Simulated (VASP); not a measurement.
**As (grey arsenic): structure and properties in VASP**

What structure does As (grey arsenic) take at this level, and what are its properties? The steps: full relaxation (PBEsol), second relaxation, single point with fields (PBEsol), bands along the symmetry lines (PBEsol), total and projected DOS (PBEsol) and independent-particle dielectric function (PBEsol). The start is a cell from a database of measured crystal structures.

Calculated with VASP 6.6.1; PBEsol; plane waves and PAW (As).

The database entry behind the starting cell differs from later determinations by our own check (old inner coordinate), so it need not match the best structure at ambient conditions.

### Step 1. The starting structure

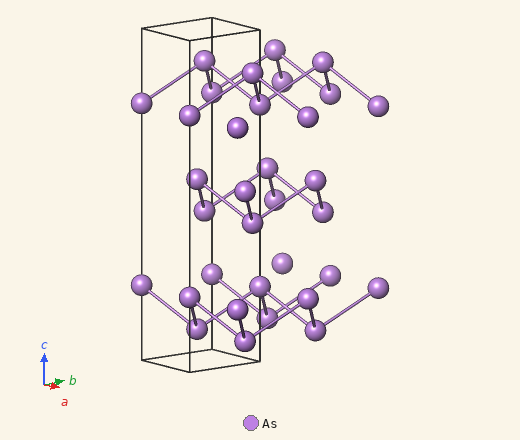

The starting structure, seen slightly off an axis (arsenic purple). 2×2×1 cells are drawn. This picture shows the conventional cell, with its axes. Bonds to atoms that aren't drawn are left out. Some periodic images of atoms are drawn too.

Coordinates:

```
As
1.0
     1.88080    1.08588    3.51406
    -1.88080    1.08588    3.51406
     0.00000   -2.17176    3.51406
As
2
Direct
  0.77400 0.77400 0.77400
  0.22600 0.22600 0.22600
```

### Step 2. Full relaxation (PBEsol)

Properties are meant for the cell that this level of theory prefers, so cell and atoms are relaxed first (ISIF = 3) until forces and stress are small; EDIFFG sets the threshold. PBEsol restores the gradient expansion of exchange and is tuned for the cells of solids.

Contents of INCAR:

```
SYSTEM = As
PREC = Accurate
ENCUT = 400
EDIFF = 1E-06
NELM = 100
ISMEAR = 0
SIGMA = 0.05
LREAL = .FALSE.
ALGO = Normal
GGA = PS
NBANDS = 11
LORBIT = 11
LWAVE = .FALSE.
LCHARG = .FALSE.
KPAR = 2
IBRION = 2
NSW = 60
ISIF = 3
EDIFFG = -0.01
```

Contents of POSCAR:

```
As
1.0
    1.8807968987      1.0858785957      3.5140619945
   -1.8807968987      1.0858785957      3.5140619945
    0.0000000000     -2.1717571915      3.5140619945
As
2
Direct
    0.7740000000      0.7740000000      0.7740000000
    0.2260000000      0.2260000000      0.2260000000
```

Contents of KPOINTS:

```
Automatic mesh
0
Gamma
6 6 6
0 0 0
```

The projector-augmented-wave data sets are As (PBE family, release 64).

On the command line:

```bash
> mpirun -np 2 vasp_std
```

What it wrote:

```text
[banner, memory and clock lines left out]
running    2 mpi-ranks, on    1 nodes
 distrk:  each k-point on    1 cores,    2 groups
 distr:  one band on    1 cores,    1 groups

 POSCAR found type information on POSCAR As
 POSCAR found :  1 types and       2 ions
|                                                                             |
|               ----> ADVICE to this user running VASP <----                  |
|                                                                             |
|     You enforced a specific xc type in the INCAR file but a different       |
|     [... a line on the potential file left out ...]
|     I HOPE YOU KNOW WHAT YOU ARE DOING!                                     |
|                                                                             |

 LDA part: xc-table for (Slater+PW92), standard interpolation
 POSCAR, INCAR and KPOINTS ok, starting setup
 FFT: planning ... GRIDC
 FFT: planning ... GRID_SOFT
 FFT: planning ... GRID
 WAVECAR not read
 entering main loop
       N       E                     dE             d eps       ncg     rms          rms(c)
DAV:   1     0.218843537020E+02    0.21884E+02   -0.37007E+03   720   0.613E+02
DAV:   2    -0.908979372961E+01   -0.30974E+02   -0.29694E+02   961   0.103E+02
DAV:   3    -0.102663953329E+02   -0.11766E+01   -0.11750E+01   887   0.213E+01
DAV:   4    -0.102712377549E+02   -0.48424E-02   -0.48423E-02   784   0.159E+00
DAV:   5    -0.102712509851E+02   -0.13230E-04   -0.13231E-04   837   0.851E-02    0.344E+00
DAV:   6    -0.102479096682E+02    0.23341E-01   -0.64106E-03   773   0.464E-01    0.205E+00
DAV:   7    -0.102356048990E+02    0.12305E-01   -0.12961E-02   767   0.683E-01    0.656E-02
DAV:   8    -0.102356277959E+02   -0.22897E-04   -0.28202E-04   779   0.110E-01    0.220E-02
DAV:   9    -0.102356403706E+02   -0.12575E-04   -0.27541E-05   821   0.329E-02    0.985E-03
DAV:  10    -0.102356397175E+02    0.65313E-06   -0.21562E-06   586   0.834E-03
   1 F= -.10235640E+02 E0= -.10235248E+02  d E =-.102356E+02
 curvature:   0.00 expect dE= 0.000E+00 dE for cont linesearch  0.000E+00
 trial: gam= 0.00000 g(F)=  0.111E-01 g(S)=  0.431E-02 ort = 0.000E+00 (trialstep = 0.100E+01)
 search vector abs. value=  0.154E-01
 bond charge predicted
       N       E                     dE             d eps       ncg     rms          rms(c)
DAV:   1    -0.102417402117E+02   -0.60998E-02   -0.38993E-01   719   0.344E+00    0.202E-01
DAV:   2    -0.102427858349E+02   -0.10456E-02   -0.17671E-02   785   0.814E-01    0.182E-01
DAV:   3    -0.102423401614E+02    0.44567E-03   -0.49465E-04   785   0.119E-01    0.594E-02
DAV:   4    -0.102422746102E+02    0.65551E-04   -0.13057E-04   776   0.591E-02    0.138E-02
DAV:   5    -0.102422739380E+02    0.67219E-06   -0.30270E-06   777   0.113E-02
   2 F= -.10242274E+02 E0= -.10241882E+02  d E =-.663422E-02
[... from here on, the cycles between the ionic steps are left out ...]
   3 F= -.10242367E+02 E0= -.10241975E+02  d E =-.672679E-02
   4 F= -.10248189E+02 E0= -.10247797E+02  d E =-.582262E-02
   5 F= -.10250605E+02 E0= -.10250213E+02  d E =-.823873E-02
   6 F= -.10250614E+02 E0= -.10250222E+02  d E =-.824704E-02
   7 F= -.10251327E+02 E0= -.10250935E+02  d E =-.713414E-03
   8 F= -.10251335E+02 E0= -.10250943E+02  d E =-.720982E-03
   9 F= -.10251348E+02 E0= -.10250956E+02  d E =-.135519E-04
 trial-energy change:   -0.000014  1 .order   -0.000012   -0.000080    0.000055
 step:   0.7274(harm=  0.7274)  dis= 0.00079  next Energy=   -10.251358 (dE=-0.236E-04)
 bond charge predicted
       N       E                     dE             d eps       ncg     rms          rms(c)
DAV:   1    -0.102513628349E+02   -0.14758E-04   -0.32821E-04   734   0.103E-01    0.957E-03
DAV:   2    -0.102513607571E+02    0.20778E-05   -0.15576E-05   794   0.239E-02    0.707E-03
DAV:   3    -0.102513590279E+02    0.17292E-05   -0.27194E-06   719   0.830E-03    0.859E-04
DAV:   4    -0.102513589562E+02    0.71726E-07   -0.63581E-08   361   0.169E-03
  10 F= -.10251359E+02 E0= -.10250967E+02  d E =-.244228E-04
 curvature:  -0.37 expect dE=-0.349E-05 dE for cont linesearch -0.218E-08
 trial: gam= 0.15733 g(F)=  0.212E-05 g(S)=  0.733E-05 ort =-0.623E-06 (trialstep = 0.113E+01)
 search vector abs. value=  0.109E-04
 reached required accuracy - stopping structural energy minimisation
```

Wall time 14 s (2 MPI ranks of Intel Xeon 6975P-C (Granite Rapids), shared host); peak memory 0.27 GiB; 25 s of CPU time.

The logs omit lines about the potential files and the build; timing stands in the text.

OUTCAR, selected parts (step 2):

```text
ion  position               nearest neighbor table
   1  0.774  0.774  0.774-   2 2.51   2 2.51   2 2.51
   2  0.226  0.226  0.226-   1 2.51   1 2.51   1 2.51

  LATTYP: Found a trigonal (rhomboedric) cell.
 ALAT       =     4.1310000000
 COS(alpha) =     0.5854247172

 Subroutine GETGRP returns: Found 12 space group operations
 (whereof 12 operations were pure point group operations)

The static configuration has the point symmetry D_3d.

 Found     32 irreducible k-points:

   k-points           NKPTS =     32   k-points in BZ     NKDIM =     32   number of bands    NBANDS=     11

   dimension x,y,z NGX =    28 NGY =   28 NGZ =   28
   dimension x,y,z NGXF=    56 NGYF=   56 NGZF=   56

   ENCUT  =  400.0 eV  29.40 Ry    5.42 a.u.   6.74  6.74  6.74*2*pi/ulx,y,z

   NELECT =      10.0000    total number of electrons

 k-points in reciprocal lattice and weights: Automatic mesh
   0.00000000  0.00000000  0.00000000       0.005
   0.16666667 -0.00000000 -0.00000000       0.028
   0.33333333 -0.00000000 -0.00000000       0.028
   0.50000000  0.00000000  0.00000000       0.014
   0.16666667  0.16666667 -0.00000000       0.028
   0.33333333  0.16666667  0.00000000       0.056
   0.50000000  0.16666667  0.00000000       0.056
  -0.33333333  0.16666667  0.00000000       0.056
  -0.16666667  0.16666667  0.00000000       0.028
[...]
-0.33333333  0.50000000  0.33333333       0.028
   0.50000000  0.50000000  0.50000000       0.005

 average (electrostatic) potential at core
       1 -49.5914       2 -49.5914

 E-fermi :   5.5743

 k-point     1 :       0.0000    0.0000    0.0000
  band No.  band energies     occupation
      1      -9.5664      2.00000
      2      -0.0741      2.00000
      3       3.1818      2.00000
      4       3.4597      2.00000
      5       3.4597      2.00000
      6       7.5134      0.00000
      7       8.6060      0.00000
      8       8.6060      0.00000
      9      12.0356      0.00000
     10      12.0356      0.00000
    ...

 k-point     2 :       0.1667   -0.0000   -0.0000
  band No.  band energies     occupation
      1      -9.1936      2.00000
      2      -1.4063      2.00000
      3       3.1101      2.00000
      4       3.2822      2.00000
      5       3.8249      2.00000
      6       7.4728      0.00000
      7       7.9590      0.00000
      8       8.0568      0.00000
      9      11.1061      0.00000
     10      11.8705      0.00000
    ...

 k-point     3 :       0.3333   -0.0000   -0.0000
  band No.  band energies     occupation
      1      -8.1027      2.00000
      2      -3.8342      2.00000
      3       3.0068      2.00000
      4       3.0172      2.00000
      5       4.4741      2.00000
      6       6.2555      0.00000
      7       6.5980      0.00000
      8       6.9882      0.00000
      9      12.4575      0.00000
     10      13.4047      0.00000
    ...

  Total        0.0094221      0.0094221      0.0112438      0.0000000     -0.0000000      0.0000000
  in kB        0.3584602      0.3584602      0.4277696      0.0000000     -0.0000000      0.0000000
  external PRESSURE =       0.3815633 kB  Pullay stress =       0.0000000 kB

  energy-cutoff  :      400.00
  volume of cell :       42.11
      direct lattice vectors                 reciprocal lattice vectors
     1.894533018  1.093809148  3.387039665     0.263917280  0.152372712  0.098414358
    -1.894533018  1.093809148  3.387039665    -0.263917280  0.152372712  0.098414358
    -0.000000000 -2.187618295  3.387039665     0.000000000 -0.304745425  0.098414358

 POSITION                                       TOTAL-FORCE (eV/Angst)
 -----------------------------------------------------------------------------------
     -0.00000     -0.00000      7.83170        -0.000000     -0.000000      0.004688
     -0.00000     -0.00000      2.32942         0.000000      0.000000     -0.004688
 -----------------------------------------------------------------------------------
    total drift:                               -0.000000     -0.000000     -0.000000

  FREE ENERGIE OF THE ION-ELECTRON SYSTEM (eV)
  ---------------------------------------------------
  free  energy   TOTEN  =       -10.2513589562 eV

  energy  without entropy=      -10.2505753595  energy(sigma->0) =      -10.25096716

 reached required accuracy - stopping structural energy minimisation

 total charge
# of ion       s       p       d       tot
------------------------------------------
    1        1.305   1.345   0.050   2.700
    2        1.305   1.345   0.050   2.700
--------------------------------------------------
tot          2.610   2.690   0.101   5.401

[... 3 further parts left out ...]
```

The k-mesh is coarse for a metal. The PAW data sets were made with PBE, which is usual practice but a small mismatch for other functionals. The run keeps the 12 symmetry operations of its start, so it cannot find a distortion of lower symmetry.

Relaxation path:

```csv
step,energy less that of the first step (eV),largest force (eV/Å),pressure (GPa),volume (Å³)
1,0.0000,0.3389,0.56,43.06
2,-0.0066,0.0025,-1.26,43.53
3,-0.0067,0.0371,-1.06,43.48
4,-0.0125,0.0001,-0.51,42.82
5,-0.0150,0.0382,0.17,42.12
6,-0.0150,0.0406,0.22,42.08
7,-0.0157,0.0242,-0.03,42.14
8,-0.0157,0.0224,-0.06,42.14
9,-0.0157,0.0076,0.10,42.09
10,-0.0157,0.0047,0.04,42.11
```

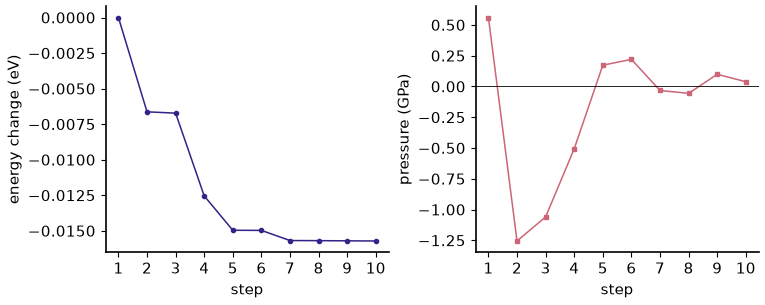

Energy and pressure along the relaxation.

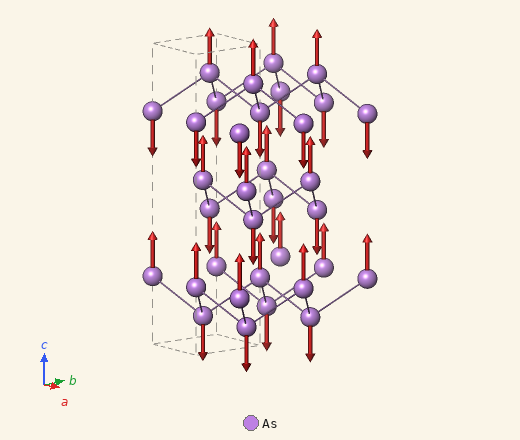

Displacements in the relaxation, exaggerated, measured against the changing cell; the longest in the cell stands for 0.03 Å. Bonds to atoms that aren't drawn are left out. 2×2×1 conventional cells are drawn. Some periodic images of atoms are drawn too.

```
conventional cell, symmetrised  before   after  change
                         a (Å)   3.762   3.789  +0.7 %
                         b (Å)   3.762   3.789  +0.7 %
                         c (Å)  10.542  10.161  -3.6 %
              volume (Å³/atom)   21.53   21.06  -2.2 %
```

The atoms that moved most (Å, as changes of fractional coordinates times the final cell):

```csv
atom,dx,dy,dz,length
As1,0.000,0.000,-0.033,0.033
As2,0.000,0.000,0.033,0.033
```

Final coordinates:

```cif
data_structure
_symmetry_space_group_name_H-M 'P 1'
_symmetry_Int_Tables_number 1
_cell_length_a 4.0321
_cell_length_b 4.0321
_cell_length_c 4.0321
_cell_angle_alpha 56.051
_cell_angle_beta 56.051
_cell_angle_gamma 56.051
_cell_volume 42.11
loop_
_atom_site_label
_atom_site_type_symbol
_atom_site_fract_x
_atom_site_fract_y
_atom_site_fract_z
_atom_site_occupancy
As1 As 0.77075 0.77075 0.77075 1
As2 As 0.22925 0.22925 0.22925 1
```

Numbers from this step:

```yaml
electrons: 10
bands: 11
irreducible_k_points: 32
symmetry_operations: 12
free_energy_toten: -10.25 eV
energy_at_zero_smearing: -10.25 eV
fermi_energy: 5.574 eV
pressure: 0.03816 GPa
metallic: yes
scf_cycles_over_all_ionic_steps: 52
```

It ends with a largest force of 0.005 eV/Å and a pressure of 0.04 GPa. The volume lies -2.2 % from that of the database's start, which holds the thermal and zero-point expansion of its experiment.

### Step 3. Second relaxation

The basis stayed that of the start cell while the cell moved. A rerun from the cell reached resets it; the error of the finite cutoff stays.

INCAR is that of step 2.

Contents of POSCAR:

```
As
1.0
    1.8945330176      1.0938091477      3.3870396653
   -1.8945330176      1.0938091477      3.3870396653
    0.0000000000     -2.1876182954      3.3870396653
As
2
Direct
    0.7707513570      0.7707513570      0.7707513570
    0.2292486430      0.2292486430      0.2292486430
```

KPOINTS is that of step 2.

On the command line:

```bash
> mpirun -np 2 vasp_std
```

What it wrote:

```text
[banner, memory and clock lines left out]
running    2 mpi-ranks, on    1 nodes
 distrk:  each k-point on    1 cores,    2 groups
 distr:  one band on    1 cores,    1 groups

 POSCAR found type information on POSCAR As
 POSCAR found :  1 types and       2 ions
 [... a notice as in an earlier step ...]

 LDA part: xc-table for (Slater+PW92), standard interpolation
 POSCAR, INCAR and KPOINTS ok, starting setup
 FFT: planning ... GRIDC
 FFT: planning ... GRID_SOFT
 FFT: planning ... GRID
 WAVECAR not read
 entering main loop
       N       E                     dE             d eps       ncg     rms          rms(c)
DAV:   1     0.244831050478E+02    0.24483E+02   -0.37188E+03   704   0.614E+02
DAV:   2    -0.897887020027E+01   -0.33462E+02   -0.31847E+02   959   0.109E+02
DAV:   3    -0.102745699441E+02   -0.12957E+01   -0.12928E+01   851   0.221E+01
DAV:   4    -0.102801653943E+02   -0.55955E-02   -0.55951E-02   798   0.170E+00
DAV:   5    -0.102801790931E+02   -0.13699E-04   -0.13699E-04   872   0.872E-02    0.336E+00
DAV:   6    -0.102614494529E+02    0.18730E-01   -0.42827E-03   782   0.402E-01    0.199E+00
DAV:   7    -0.102511495303E+02    0.10300E-01   -0.93079E-03   776   0.608E-01    0.652E-02
DAV:   8    -0.102511887792E+02   -0.39249E-04   -0.15138E-04   794   0.835E-02    0.188E-02
DAV:   9    -0.102511977647E+02   -0.89855E-05   -0.13518E-05   800   0.245E-02    0.616E-03
DAV:  10    -0.102511972963E+02    0.46839E-06   -0.14904E-06   532   0.676E-03
   1 F= -.10251197E+02 E0= -.10250805E+02  d E =-.102512E+02
 curvature:   0.00 expect dE= 0.000E+00 dE for cont linesearch  0.000E+00
 trial: gam= 0.00000 g(F)=  0.199E-05 g(S)=  0.918E-05 ort = 0.000E+00 (trialstep = 0.100E+01)
 search vector abs. value=  0.112E-04
 reached required accuracy - stopping structural energy minimisation
```

Elapsed: 3.8 s, on 2 MPI ranks; peak memory 0.28 GiB; 5.6 s of CPU time.

From OUTCAR (step 3):

```text
  LATTYP: Found a trigonal (rhomboedric) cell.
 ALAT       =     4.0320852546
 COS(alpha) =     0.5584550317

The static configuration has the point symmetry D_3d.

 Found     32 irreducible k-points:

   ENCUT  =  400.0 eV  29.40 Ry    5.42 a.u.   6.58  6.58  6.58*2*pi/ulx,y,z

   NELECT =      10.0000    total number of electrons

 E-fermi :   5.5741

 k-point     1 :       0.0000    0.0000    0.0000
  band No.  band energies     occupation
      1      -9.5666      2.00000
      2      -0.0743      2.00000
      3       3.1816      2.00000
      4       3.4595      2.00000
      5       3.4595      2.00000
      6       7.5132      0.00000
      7       8.6059      0.00000
      8       8.6059      0.00000
      9      12.0355      0.00000
     10      12.0355      0.00000
    ...

 k-point     2 :       0.1667    0.0000   -0.0000
  band No.  band energies     occupation
      1      -9.1937      2.00000
      2      -1.4064      2.00000
      3       3.1099      2.00000
      4       3.2820      2.00000
      5       3.8248      2.00000
      6       7.4727      0.00000
      7       7.9589      0.00000
      8       8.0567      0.00000
      9      11.1059      0.00000
     10      11.8704      0.00000
    ...

  Total        0.0107218      0.0107218      0.0122687      0.0000000     -0.0000000      0.0000000
  in kB        0.4079074      0.4079074      0.4667598      0.0000000     -0.0000000      0.0000000
  external PRESSURE =       0.4275248 kB  Pullay stress =       0.0000000 kB

  energy-cutoff  :      400.00
  volume of cell :       42.11
      direct lattice vectors                 reciprocal lattice vectors
     1.894533018  1.093809148  3.387039665     0.263917280  0.152372712  0.098414358
    -1.894533018  1.093809148  3.387039665    -0.263917280  0.152372712  0.098414358
     0.000000000 -2.187618295  3.387039665     0.000000000 -0.304745425  0.098414358

 POSITION                                       TOTAL-FORCE (eV/Angst)
 -----------------------------------------------------------------------------------
      0.00000      0.00000      7.83170         0.000000     -0.000000      0.004542
      0.00000      0.00000      2.32942         0.000000      0.000000     -0.004542
 -----------------------------------------------------------------------------------
    total drift:                                0.000000     -0.000000     -0.000000

  FREE ENERGIE OF THE ION-ELECTRON SYSTEM (eV)
  ---------------------------------------------------
  free  energy   TOTEN  =       -10.2511972963 eV

  energy  without entropy=      -10.2504136997  energy(sigma->0) =      -10.25080550

 total charge
# of ion       s       p       d       tot
------------------------------------------
    1        1.305   1.345   0.050   2.701
    2        1.305   1.345   0.050   2.701
--------------------------------------------------
tot          2.610   2.690   0.101   5.401

[... 4 parts as in an earlier step ...]

[... 7 further parts left out ...]
```

Little changed from the start: no atom moved by 0.005 Å and no cell edge by 0.1 %.

This step gave:

| Property | Result |
| --- | --- |
| pressure | 0.04275 GPa |
| SCF cycles over all ionic steps | 10 |

It ends with a largest force of 0.005 eV/Å and a pressure of 0.04 GPa. The volume moved by under 0.01 %: the run met its threshold at the first step.

(Continued in part 2 of 3.)

[Lines on the potential files, build, host, timing and source positions are cut from VASP's logs without a mark.]

[Logs are printed without paths, hosts, clocks, repeated set-up lines and the standing remarks that a program may print on its own settings, such as how far it seeks lower states.]

[Hosts, paths, dates, database ids (printed as entryN), source tags and the programs' standing remarks are cut or masked in the printed files.]

[A measured line is paired with the nearest computed mode of its activity, which favours agreement.]

[In band tables of VASP the shares of atoms and orbitals are scaled to a sum of 1 inside the atoms' spheres.]
